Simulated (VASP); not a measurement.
# GdSi2Rh2: structure and properties in VASP, part 5 of 9

What structure and properties does LDA + U give GdSi2Rh2, and how near are they to the measured ones? The start is a computed cell from the Materials Project.

VASP 6.6.1; LDA, DFT+U (Gd f 7 eV, Rh d 4 eV), spin-polarised from a ferromagnetic start; plane waves and PAW (Gd, Si, Rh_pv).

Still holding for the runs below: The cell holds one magnetic atom, so no antiferromagnetic order fits into it. Experiment finds antiferromagnetic order in this phase (below 107 K, arxiv:1612.00781), so this ferromagnetic run describes another state. A U on the itinerant d states of such a compound is hard to justify; it moves the bands at the Fermi level and favours large moments.

So far, moment of the cell, from the last line of the log (μB): step 3 (relaxing cell and atoms (LDA + U)) 7.24. The relaxed cell has a = 3.984, c = 9.850 Å (conventional setting).

## Step 6: Band structure (LDA + U)

Levels along the symmetry lines show where the bands peak and cross; KPOINTS_OPT computes them in the converged potential.

File INCAR:

```
SYSTEM = GdSi2Rh2
PREC = Accurate
ENCUT = 450
EDIFF = 1E-06
NELM = 150
ISMEAR = 1
SIGMA = 0.2
LREAL = .FALSE.
ALGO = Normal
GGA = CA
NBANDS = 46
ISPIN = 2
MAGMOM = 6.936 -0.004 -0.004 0.01 0.01
LDAU = .TRUE.
LDAUTYPE = 2
LDAUL = 3 -1 2
LDAUU = 7 0 4
LDAUJ = 0 0 0
LDAUPRINT = 1
LASPH = .TRUE.
LMAXMIX = 6
AMIX = 0.2
BMIX = 1E-04
AMIX_MAG = 0.8
BMIX_MAG = 1E-04
LORBIT = 11
LWAVE = .FALSE.
LCHARG = .FALSE.
KPAR = 4
```

File POSCAR:

```
GdSi2Rh2
1.0
   -1.9920775100      1.9920775100      4.9248211140
    1.9920775100     -1.9920775100      4.9248211140
    1.9920775100      1.9920775100     -4.9248211140
Gd Si Rh
1 2 2
Direct
    0.0000000000      0.0000000000      0.0000000000
    0.6239707304      0.6239707304      0.0000000000
    0.3760292696      0.3760292696      0.0000000000
    0.7500000000      0.2500000000      0.5000000000
    0.2500000000      0.7500000000      0.5000000000
```

File KPOINTS:

```
Automatic mesh
0
Gamma
7 7 7
0 0 0
```

File KPOINTS_OPT:

```
Line mode
16
Line-mode
Reciprocal
  0.00000000   0.00000000   0.00000000 GAMMA
 -0.50000000   0.50000000   0.00000000 X

 -0.50000000   0.50000000   0.00000000 X
 -0.50000000   0.50000000  -0.08180909 Y

 -0.50000000   0.50000000  -0.08180909 Y
 -0.29090454   0.29090454  -0.29090454 S

 -0.29090454   0.29090454  -0.29090454 S
  0.00000000   0.00000000   0.00000000 GAMMA

  0.00000000   0.00000000   0.00000000 GAMMA
  0.50000000   0.50000000  -0.50000000 Z

  0.50000000   0.50000000  -0.50000000 Z
  0.29090454   0.70909546  -0.70909546 S1

  0.29090454   0.70909546  -0.70909546 S1
  0.00000000   0.50000000  -0.50000000 N

  0.00000000   0.50000000  -0.50000000 N
 -0.25000000   0.75000000  -0.25000000 P

 -0.25000000   0.75000000  -0.25000000 P
  0.08180909   0.91819091  -0.50000000 Y1

  0.08180909   0.91819091  -0.50000000 Y1
  0.50000000   0.50000000  -0.50000000 Z

 -0.50000000   0.50000000   0.00000000 X
 -0.25000000   0.75000000  -0.25000000 P
```

Potentials, in the order of the species: Gd, Si and Rh_pv (PBE family, release 64).

Started as:

```sh
> mpirun -np 4 vasp_std
```

Log:

```text
[... set-up lines as in an earlier step ...]
 entering main loop
       N       E                     dE             d eps       ncg     rms          rms(c)
DAV:   1     0.463693803915E+03    0.46369E+03   -0.23701E+04 11866   0.480E+03
DAV:   2     0.887609667828E+01   -0.45482E+03   -0.41491E+03 11582   0.754E+02
DAV:   3    -0.308562493379E+02   -0.39732E+02   -0.38442E+02 11414   0.140E+02
DAV:   4    -0.341304477525E+02   -0.32742E+01   -0.32488E+01 14354   0.250E+01
DAV:   5    -0.342985469158E+02   -0.16810E+00   -0.16799E+00 11802   0.686E+00    0.483E+01
DAV:   6    -0.385808082684E+02   -0.42823E+01   -0.51083E+00 10642   0.934E+01    0.379E+01
DAV:   7    -0.388420074064E+02   -0.26120E+00   -0.15488E+00 12202   0.254E+01    0.363E+01
DAV:   8    -0.388423003817E+02   -0.29298E-03   -0.26752E-01 12262   0.302E+00    0.285E+01
DAV:   9    -0.388389667680E+02    0.33336E-02   -0.97692E-02 12120   0.419E+00    0.147E+01
DAV:  10    -0.388534260634E+02   -0.14459E-01   -0.50876E-02 12108   0.252E+00    0.338E+00
DAV:  11    -0.388527766318E+02    0.64943E-03   -0.67079E-03 12144   0.733E-01    0.182E+00
DAV:  12    -0.388534850371E+02   -0.70841E-03   -0.80088E-04 12550   0.207E-01    0.128E+00
DAV:  13    -0.388537124786E+02   -0.22744E-03   -0.10713E-03 10972   0.426E-01    0.402E-01
DAV:  14    -0.388537728648E+02   -0.60386E-04   -0.21387E-04 13014   0.199E-01    0.111E-01
DAV:  15    -0.388537635847E+02    0.92801E-05   -0.63954E-05 12788   0.775E-02    0.119E-01
DAV:  16    -0.388537800465E+02   -0.16462E-04   -0.14236E-05 13184   0.411E-02    0.485E-02
DAV:  17    -0.388537870749E+02   -0.70284E-05   -0.70293E-06 11116   0.170E-02    0.441E-02
DAV:  18    -0.388537879558E+02   -0.88085E-06   -0.74064E-07  5132   0.973E-03
   1 F= -.38853788E+02 E0= -.38852371E+02  d E =-.425215E-02  mag=     7.2447
 Start KPOINTS_OPT (optional k-point list driver)
k-point batch [1-40\176]
       N       E                     dE             ncg
DAV:   1     0.259844257546E+04   -0.56936E+05    11870
DAV:   2    -0.154380304973E+05   -0.18036E+05    11312
DAV:   3    -0.171620590199E+05   -0.17240E+04    10860
DAV:   4    -0.173060017444E+05   -0.14394E+03    13658
DAV:   5    -0.173279428338E+05   -0.21941E+02    12286
DAV:   6    -0.173289312956E+05   -0.98846E+00    11166
DAV:   7    -0.173289838006E+05   -0.52505E-01    12046
DAV:   8    -0.173289851051E+05   -0.13045E-02    11164
DAV:   9    -0.173289851702E+05   -0.65156E-04    10784
DAV:  10    -0.173289851719E+05   -0.16670E-05     5704
DAV:  11    -0.173289851722E+05   -0.35378E-06     5044
[...]
k-point batch [161-176\176]
       N       E                     dE             ncg
DAV:   1     0.365904113611E+05   -0.28779E+05     4774
DAV:   2     0.293689693008E+05   -0.72214E+04     4568
DAV:   3     0.286750245933E+05   -0.69394E+03     4266
DAV:   4     0.286130177375E+05   -0.62007E+02     5398
DAV:   5     0.286031544396E+05   -0.98633E+01     4912
DAV:   6     0.286026554087E+05   -0.49903E+00     4572
DAV:   7     0.286026357556E+05   -0.19653E-01     4788
DAV:   8     0.286026350056E+05   -0.75001E-03     4494
DAV:   9     0.286026349753E+05   -0.30286E-04     4370
DAV:  10     0.286026349744E+05   -0.86474E-06     2386
```

Wall time 6.4 min (4 MPI ranks of Intel Xeon Platinum 8259CL at 2.50GHz (Skylake/Cascade Lake), shared host); peak memory 2 GiB.

OUTCAR, selected parts (step 6):

```text
   k-points           NKPTS =     40   k-points in BZ     NKDIM =     40   number of bands    NBANDS=     46

   NELECT =      56.0000    total number of electrons

atom =   1  type =  1  l = 3

 onsite density matrix

spin component  1

  0.9902  0.0000  0.0002 -0.0000  0.0000  0.0000 -0.0000
  0.0000  0.9905 -0.0000  0.0000  0.0000  0.0000 -0.0000
  0.0002 -0.0000  0.9908 -0.0000 -0.0000  0.0000  0.0000
 -0.0000  0.0000 -0.0000  0.9911 -0.0000 -0.0000 -0.0000
  0.0000  0.0000 -0.0000 -0.0000  0.9908  0.0000 -0.0002
  0.0000  0.0000  0.0000 -0.0000  0.0000  0.9910 -0.0000
 -0.0000 -0.0000  0.0000 -0.0000 -0.0002 -0.0000  0.9902

spin component  2

  0.0027 -0.0000 -0.0006 -0.0000 -0.0000 -0.0000 -0.0000
 -0.0000  0.0030 -0.0000  0.0000 -0.0000 -0.0000  0.0000
 -0.0006 -0.0000  0.0038 -0.0000  0.0000  0.0000 -0.0000
 -0.0000  0.0000 -0.0000  0.0031 -0.0000  0.0000 -0.0000
 -0.0000 -0.0000  0.0000 -0.0000  0.0038 -0.0000  0.0006
 -0.0000 -0.0000  0.0000  0.0000 -0.0000  0.0045 -0.0000
 -0.0000  0.0000 -0.0000 -0.0000  0.0006 -0.0000  0.0027

 occupancies and eigenvectors

  o =  0.0025  v =  0.0000  0.0000  0.0000  0.0000  0.0000  0.0000  0.0000 -0.9142 -0.0000 -0.4053 -0.0000 -0.0000 -0.0000 -0.0000      0.0000  0.0000  0.0000  0.0000  0.0000  0.0000  0.0000  0.0000  0.0000  0.0000  0.0000  0.0000  0.0000  0.0000
  o =  0.0025  v =  0.0000  0.0000  0.0000  0.0000  0.0000  0.0000  0.0000  0.0000  0.0000 -0.0000  0.0000  0.4053  0.0000 -0.9142      0.0000  0.0000  0.0000  0.0000  0.0000  0.0000  0.0000  0.0000  0.0000  0.0000  0.0000  0.0000  0.0000  0.0000
  o =  0.0030  v =  0.0000  0.0000  0.0000  0.0000  0.0000  0.0000  0.0000  0.0000 -1.0000  0.0000  0.0000  0.0000  0.0000 -0.0000      0.0000  0.0000  0.0000  0.0000  0.0000  0.0000  0.0000  0.0000  0.0000  0.0000  0.0000  0.0000  0.0000  0.0000
  o =  0.0031  v =  0.0000  0.0000  0.0000  0.0000  0.0000  0.0000  0.0000  0.0000  0.0000 -0.0000  1.0000 -0.0000 -0.0000 -0.0000      0.0000  0.0000  0.0000  0.0000  0.0000  0.0000  0.0000  0.0000  0.0000  0.0000  0.0000  0.0000  0.0000  0.0000
  o =  0.0041  v =  0.0000  0.0000  0.0000  0.0000  0.0000  0.0000  0.0000  0.4053 -0.0000 -0.9142 -0.0000 -0.0000 -0.0000 -0.0000      0.0000  0.0000  0.0000  0.0000  0.0000  0.0000  0.0000  0.0000  0.0000  0.0000  0.0000  0.0000  0.0000  0.0000
  o =  0.0041  v =  0.0000  0.0000  0.0000  0.0000  0.0000  0.0000  0.0000  0.0000  0.0000 -0.0000  0.0000  0.9142  0.0000  0.4053      0.0000  0.0000  0.0000  0.0000  0.0000  0.0000  0.0000  0.0000  0.0000  0.0000  0.0000  0.0000  0.0000  0.0000
  o =  0.0045  v =  0.0000  0.0000  0.0000  0.0000  0.0000  0.0000  0.0000  0.0000 -0.0000  0.0000 -0.0000  0.0000 -1.0000  0.0000      0.0000  0.0000  0.0000  0.0000  0.0000  0.0000  0.0000  0.0000  0.0000  0.0000  0.0000  0.0000  0.0000  0.0000
  o =  0.9901  v =  0.0000 -0.0000 -0.0000  0.0000 -0.3189  0.0000 -0.9478  0.0000  0.0000  0.0000  0.0000  0.0000  0.0000  0.0000      0.0000  0.0000  0.0000  0.0000  0.0000  0.0000  0.0000  0.0000  0.0000  0.0000  0.0000  0.0000  0.0000  0.0000
  o =  0.9901  v =  0.9478  0.0000 -0.3189  0.0000  0.0000 -0.0000  0.0000  0.0000  0.0000  0.0000  0.0000  0.0000  0.0000  0.0000      0.0000  0.0000  0.0000  0.0000  0.0000  0.0000  0.0000  0.0000  0.0000  0.0000  0.0000  0.0000  0.0000  0.0000
  o =  0.9905  v =  0.0000 -1.0000  0.0000 -0.0000  0.0000  0.0000  0.0000  0.0000  0.0000  0.0000  0.0000  0.0000  0.0000  0.0000      0.0000  0.0000  0.0000  0.0000  0.0000  0.0000  0.0000  0.0000  0.0000  0.0000  0.0000  0.0000  0.0000  0.0000
  o =  0.9909  v = -0.0000  0.0000 -0.0000 -0.0000  0.9478  0.0000 -0.3189  0.0000  0.0000  0.0000  0.0000  0.0000  0.0000  0.0000      0.0000  0.0000  0.0000  0.0000  0.0000  0.0000  0.0000  0.0000  0.0000  0.0000  0.0000  0.0000  0.0000  0.0000
[...]
0.0000  0.0000  0.0000 -0.0000  0.8243

spin component  2

  0.6354  0.0000 -0.0000 -0.0000  0.0000
  0.0000  0.7878 -0.0000 -0.0000  0.0000
 -0.0000 -0.0000  0.7362  0.0000  0.0000
 -0.0000 -0.0000  0.0000  0.7878  0.0000
  0.0000  0.0000  0.0000  0.0000  0.8238

 occupancies and eigenvectors

  o =  0.6354  v =  0.0000  0.0000  0.0000  0.0000  0.0000  1.0000  0.0000  0.0000  0.0000  0.0000      0.0000  0.0000  0.0000  0.0000  0.0000  0.0000  0.0000  0.0000  0.0000  0.0000
  o =  0.6448  v =  1.0000  0.0000  0.0000  0.0000  0.0000  0.0000  0.0000  0.0000  0.0000  0.0000      0.0000  0.0000  0.0000  0.0000  0.0000  0.0000  0.0000  0.0000  0.0000  0.0000
  o =  0.7324  v =  0.0000 -0.0000  1.0000 -0.0000  0.0000  0.0000  0.0000  0.0000  0.0000  0.0000      0.0000  0.0000  0.0000  0.0000  0.0000  0.0000  0.0000  0.0000  0.0000  0.0000
  o =  0.7362  v =  0.0000  0.0000  0.0000  0.0000  0.0000  0.0000 -0.0000  1.0000  0.0000 -0.0000      0.0000  0.0000  0.0000  0.0000  0.0000  0.0000  0.0000  0.0000  0.0000  0.0000
  o =  0.7878  v =  0.0000  0.0000  0.0000  0.0000  0.0000  0.0000 -0.2407 -0.0000 -0.9706 -0.0000      0.0000  0.0000  0.0000  0.0000  0.0000  0.0000  0.0000  0.0000  0.0000  0.0000
  o =  0.7878  v =  0.0000  0.0000  0.0000  0.0000  0.0000  0.0000  0.9706  0.0000 -0.2407 -0.0000      0.0000  0.0000  0.0000  0.0000  0.0000  0.0000  0.0000  0.0000  0.0000  0.0000
  o =  0.7905  v =  0.0000 -0.6671  0.0000  0.7449  0.0000  0.0000  0.0000  0.0000  0.0000  0.0000      0.0000  0.0000  0.0000  0.0000  0.0000  0.0000  0.0000  0.0000  0.0000  0.0000
  o =  0.7905  v =  0.0000 -0.7449 -0.0000 -0.6671 -0.0000  0.0000  0.0000  0.0000  0.0000  0.0000      0.0000  0.0000  0.0000  0.0000  0.0000  0.0000  0.0000  0.0000  0.0000  0.0000
  o =  0.8238  v =  0.0000  0.0000  0.0000  0.0000  0.0000  0.0000 -0.0000 -0.0000  0.0000 -1.0000      0.0000  0.0000  0.0000  0.0000  0.0000  0.0000  0.0000  0.0000  0.0000  0.0000
  o =  0.8243  v =  0.0000  0.0000 -0.0000 -0.0000  1.0000  0.0000  0.0000  0.0000  0.0000  0.0000      0.0000  0.0000  0.0000  0.0000  0.0000  0.0000  0.0000  0.0000  0.0000  0.0000

 E-fermi :   8.8935

 spin component 1
 k-point     1 :       0.0000    0.0000    0.0000
  band No.  band energies     occupation
    ...
     28       6.8949      1.00000
     29       6.9427      1.00000
     30       7.8804      1.00000
     31       7.8804      1.00000
     32       8.0449      1.00000
     33       8.9895      0.14093
     34      11.3042     -0.00000
     35      11.3042     -0.00000
     36      11.5037     -0.00000
     37      12.8873     -0.00000
    ...

 k-point     2 :       0.1429    0.0000    0.0000
  band No.  band energies     occupation
    ...
     28       6.7379      1.00000
     29       7.0952      1.00000
     30       7.4305      1.00000
     31       7.6635      1.00000
     32       8.1329      1.00000
     33       9.3453     -0.00317
     34      10.1681     -0.00000
     35      10.9273     -0.00000
     36      13.0545      0.00000
     37      13.2517      0.00000
    ...

  Total        0.0007168      0.0007168     -0.0527007      0.0000000      0.0000000      0.0000000
  in kB        0.0146899      0.0146899     -1.0800997      0.0000000      0.0000000      0.0000000
  external PRESSURE =      -0.3502400 kB  Pullay stress =       0.0000000 kB

 POSITION                                       TOTAL-FORCE (eV/Angst)
 -----------------------------------------------------------------------------------
      0.00000      0.00000      0.00000        -0.000000     -0.000000      0.000000
      0.00000      0.00000      6.14589         0.000000      0.000000     -0.009599
      0.00000      0.00000      3.70375         0.000000      0.000000      0.009599
     -0.00000      1.99208      2.46241        -0.000000     -0.000000      0.000000
      1.99208     -0.00000      2.46241        -0.000000     -0.000000      0.000000
 -----------------------------------------------------------------------------------
    total drift:                                0.000000     -0.000000     -0.000000

  FREE ENERGIE OF THE ION-ELECTRON SYSTEM (eV)
  ---------------------------------------------------
  free  energy   TOTEN  =       -38.8537879558 eV

  energy  without entropy=      -38.8495358082  energy(sigma->0) =      -38.85237057

 magnetization (x)
# of ion       s       p       d       f       tot
--------------------------------------------------
    1       -0.002  -0.060   0.093   6.906   6.936
    2       -0.004  -0.000   0.000   0.000  -0.004
    3       -0.004  -0.000   0.000   0.000  -0.004
    4       -0.002   0.001   0.011   0.000   0.010
    5       -0.002   0.001   0.011   0.000   0.010
--------------------------------------------------
tot         -0.014  -0.059   0.116   6.906   6.949

[... 7 parts as in an earlier step ...]

[... 14 further parts left out ...]
```

Spin-orbit coupling is off here; with elements this heavy it splits and shifts levels by tenths of an eV or more.

Numbers from this step:

```
SCF cycles   : 18
bands        : 46
Fermi energy : 8.893 eV
pressure     : -0.03502 GPa
```

Spin up. The electronic bands at the labelled points (eV, zero at the Fermi level; # counts the bands kept):

| point | #18 | #19 | #20 | #21 | #22 | #23 | #24 | #25 |
| --- | --- | --- | --- | --- | --- | --- | --- | --- |
| Γ | -1.95 | -1.01 | -1.01 | -0.85 | 0.10 | 2.41 | 2.41 | 2.61 |
| X | -2.42 | -2.36 | -1.62 | -1.62 | 0.63 | 0.86 | 3.55 | 3.90 |
| Y | -2.83 | -2.42 | -1.40 | -1.02 | 0.63 | 1.02 | 3.58 | 3.80 |
| S | -3.02 | -2.82 | -0.21 | 0.19 | 0.63 | 2.48 | 2.79 | 3.46 |
| Γ | -1.95 | -1.01 | -1.01 | -0.85 | 0.10 | 2.41 | 2.41 | 2.61 |
| Z | -0.31 | -0.31 | -0.03 | 0.10 | 1.19 | 2.22 | 3.43 | 3.43 |
| S1 | -3.02 | -2.82 | -0.21 | 0.19 | 0.63 | 2.48 | 2.79 | 3.46 |
| N | -3.27 | -2.42 | -1.80 | -0.34 | 1.80 | 2.33 | 2.87 | 3.86 |
| P | -2.37 | -2.36 | -1.64 | -1.64 | 0.76 | 0.76 | 3.02 | 4.19 |
| Y1 | -2.83 | -2.42 | -1.40 | -1.02 | 0.63 | 1.02 | 3.58 | 3.80 |
| Z | -0.31 | -0.31 | -0.03 | 0.10 | 1.19 | 2.22 | 3.43 | 3.43 |
| jump to X | -2.42 | -2.36 | -1.62 | -1.62 | 0.63 | 0.86 | 3.55 | 3.90 |
| P | -2.37 | -2.36 | -1.64 | -1.64 | 0.76 | 0.76 | 3.02 | 4.19 |

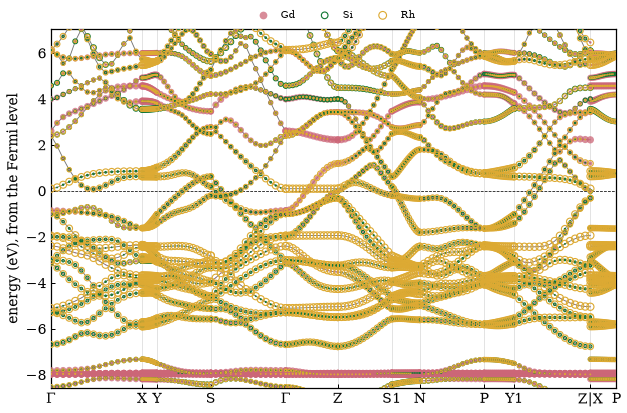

Electronic bands along the path; dots are coloured as in the legend, and their area grows with the weight.

Spin down. The electronic bands at the labelled points (eV, zero at the Fermi level; # counts the bands kept):

| point | #11 | #12 | #13 | #14 | #15 | #16 | #17 | #18 |
| --- | --- | --- | --- | --- | --- | --- | --- | --- |
| Γ | -1.93 | -0.79 | -0.79 | -0.41 | 0.15 | 2.08 | 2.08 | 3.41 |
| X | -2.39 | -2.35 | -1.36 | -1.35 | 0.71 | 0.96 | 3.01 | 3.52 |
| Y | -2.78 | -2.40 | -1.20 | -0.80 | 0.71 | 1.12 | 3.10 | 3.51 |
| S | -3.00 | -2.79 | 0.08 | 0.23 | 0.73 | 2.78 | 3.11 | 3.50 |
| Γ | -1.93 | -0.79 | -0.79 | -0.41 | 0.15 | 2.08 | 2.08 | 3.41 |
| Z | -0.26 | -0.26 | 0.15 | 0.24 | 1.54 | 2.97 | 3.42 | 3.49 |
| S1 | -3.00 | -2.79 | 0.08 | 0.23 | 0.73 | 2.78 | 3.11 | 3.50 |
| N | -3.27 | -2.47 | -1.61 | -0.03 | 2.08 | 2.19 | 3.25 | 3.51 |
| P | -2.37 | -2.26 | -1.37 | -1.37 | 0.85 | 0.85 | 2.86 | 3.60 |
| Y1 | -2.78 | -2.40 | -1.20 | -0.80 | 0.71 | 1.12 | 3.10 | 3.51 |
| Z | -0.26 | -0.26 | 0.15 | 0.24 | 1.54 | 2.97 | 3.42 | 3.49 |
| jump to X | -2.39 | -2.35 | -1.36 | -1.35 | 0.71 | 0.96 | 3.01 | 3.52 |
| P | -2.37 | -2.26 | -1.37 | -1.37 | 0.85 | 0.85 | 2.86 | 3.60 |

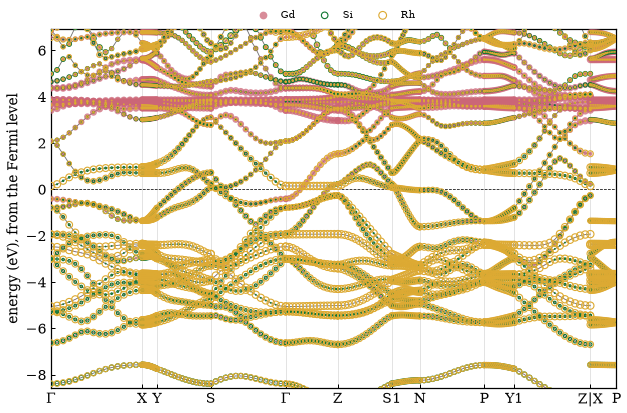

Electronic bands along the path; dots are coloured as in the legend, and their area grows with the weight.

There is no gap at this level.

[end of part 5 of 9]

[Lines on the potential files, build, host, timing and source positions are cut from VASP's logs without a mark.]

[Logs are printed without paths, hosts, clocks, repeated set-up lines and the standing remarks that a program may print on its own settings, such as how far it seeks lower states.]

[Hosts, paths, dates, database ids (printed as entryN), source tags and the programs' standing remarks are cut or masked in the printed files.]

[A measured line is paired with the nearest computed mode of its activity, which favours agreement.]

[In band tables of VASP the shares of atoms and orbitals are scaled to a sum of 1 inside the atoms' spheres.]
